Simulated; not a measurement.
# AlSiH+ (doublet): inputs that go wrong

2 inputs are run for AlSiH+ (doublet) as typed; the log has to tell whether the result can be used and what must change.

Computed with an electronic-structure code, Gaussian basis. Level: the settings change from run to run.

14 further runs of the same task are left out: 7 that didn't finish, 7 set aside as unsound or not needed. Runs told in other sessions of the task aren't counted.

## Step 1: What is computed

The geometry is a PBE0/def2-TZVP stationary point (not a proven minimum) of the parent state, kept for this charge and spin.

3 atoms, charge 1, spin multiplicity 2.

Atoms are counted from 1 here; the program's logs count them from 0.

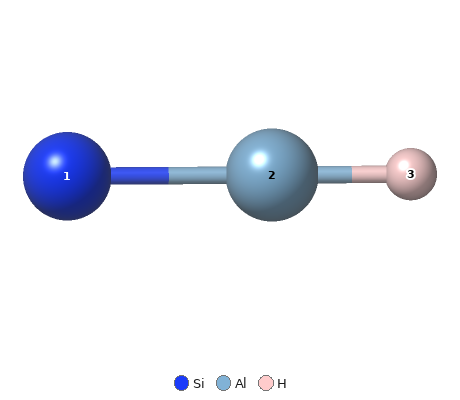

The geometry (silicon blue, aluminium light blue, hydrogen pink); atoms are numbered from 1 in the order of the file.

## Step 2: Try 1

File in.yaml:

```yaml
crystal:
  periodic: [false, false, false]
  atoms:
    - {symbol: Si, position_ang: [0.000000, 0.000000, 2.100805]}
    - {symbol: Al, position_ang: [0.000000, 0.000000, -0.252999]}
    - {symbol: H, position_ang: [0.000000, 0.000000, -1.847805]}
basis:
  gaussian: {orbitals: 6-31G}
total_charge: 1
magnetization: {spin_polarized: false, initial_magnetization: 1}
correlation: {method: fic_mrcisd_q, electrons: valence, active_space: {window: {electrons: 7, orbitals: 2}}}
```

Launch:

```
> dft run in.yaml --threads 1 --pin off --events-out ev --progress --plain --max-ram 2393MiB
```

The log of the run:

```text
Functional definition: HF
  name "HF"
  cite "Fock, Z. Phys. 61, 126 (1930) doi:10.1007/BF01340294"
  parent pbe
  exchange = exact_x
  correlation = 0
310 factors; integrals over basis functions are off by at most 1.4e-4 eV
mean field evaluation 1: about -14449.7073 eV, gradient 6.5e0 eV
mean field evaluation 2: about -14449.7089 eV, gradient 6.5e0 eV
mean field evaluation 4: about -14450.0661 eV, gradient 3.4e-1 eV
mean field evaluation 8: about -14450.0675 eV, gradient 3.9e-4 eV
mean field evaluation 16: about -14447.9469 eV, gradient 1.0e-1 eV
mean field evaluation 32: about -14449.8949 eV, gradient 3.3e0 eV
mean field -14450.06748527 eV, -531.0301854762 hartree, gradient 2.2e-6 eV, S^2 0.750000; 5 other end points of the search recorded, 0 dependent functions left out
reference -14450.06748527 eV, -531.0301854762 hartree; 14, 13 occupied and 14, 15 virtual orbitals, 310 factors
Error: 7 electrons in 2 orbitals form no window around the highest filled level of the reference
```

Wall time 0.33 s (1 thread of INTEL XEON PLATINUM 8581C at 2.10GHz, shared host).

**Diagnosis.** The run stopped with an error. The active window can't be built from these electrons and orbitals. Cure: choose counts that fit the spin, the electrons and the basis.

## Step 3: Try 2

File in.yaml:

```yaml
crystal:
  periodic: [false, false, false]
  atoms:
    - {symbol: Si, position_ang: [0.000000, 0.000000, 1.111746]}
    - {symbol: Al, position_ang: [0.000000, 0.000000, -0.133887]}
    - {symbol: H, position_ang: [0.000000, 0.000000, -0.977858]}
basis:
  gaussian: {orbitals: STO-3G}
total_charge: 1
magnetization: {spin_polarized: false, initial_magnetization: 1}
correlation: {method: ccsd_t, electrons: all, diis_vectors: 2}
output: {forces: true}
```

Launched as before.

The log of the run, cut to the lines that bear on the results:

```text
Functional definition: HF
  name "HF"
  cite "Fock, Z. Phys. 61, 126 (1930) doi:10.1007/BF01340294"
  parent pbe
[...]
195 factors; integrals over basis functions are off by at most 1.1e-4 eV
[...]
mean field -14246.73143743 eV, -523.5577235440 hartree, gradient 1.4e-6 eV, S^2 0.750000; 2 other end points of the search recorded, 0 dependent functions left out
reference -14246.73143743 eV, -523.5577235440 hartree; 14, 13 occupied and 5, 6 virtual orbitals, 195 factors
second order -1.44643983 eV of doubles, -0.00731114 eV of singles
cycle   1  -1.73136338 eV  change   -2.8e-1 eV  update   5.7e-2
[...]
cycle  13  -1.92602056 eV  change   -3.7e-7 eV  update   1.9e-6
perturbative correction -0.04782501 eV, -0.0017575366 hartree
[...]
Total energy: -14248.70528299 eV, -523.6302610307 hartree
Atom 0 at     0.000000     0.000000     1.111746 Å, force     0.000000     0.000000    79.224091 eV/Å
Atom 1 at     0.000000     0.000000    -0.133887 Å, force    -0.000000     0.000000   -20.505149 eV/Å
Atom 2 at     0.000000     0.000000    -0.977858 Å, force    -0.000000    -0.000000   -58.718942 eV/Å
Dipole moment:    -0.000000    -0.000000     0.231689 e Å
```

Wall time 0.75 s (1 thread of INTEL XEON PLATINUM 8581C at 2.10GHz, shared host).

What is wrong: The run converged, which proves nothing about the input. The coordinates are scaled by the bohr-ångström factor. The shortest distance is 0.84 Å, against 1.59 Å in the geometry of step 1. Its energy belongs to another geometry. To mend it, restore the coordinates in ångström.

## Step 4: How the runs ended

| try | level | ended | cause | time |
| --- | --- | --- | --- | --- |
| 1 | MRCISD+Q(7,2)/6-31G | stopped by an error | the active window can't be built from these electrons and orbitals | 0.33 s |
| 2 | CCSD(T) on ROHF/STO-3G | converged | the coordinates are scaled by the bohr-ångström factor | 0.75 s |

1 stopped by an error, 1 converged. The input that converges on a wrong geometry or spin is the dangerous one: no error points at it, so geometry and ⟨S²⟩ have to be checked.

Hardware for the timed runs behind this: one thread of Intel Xeon Platinum 8581C. The machines were shared, and the program was a development build.
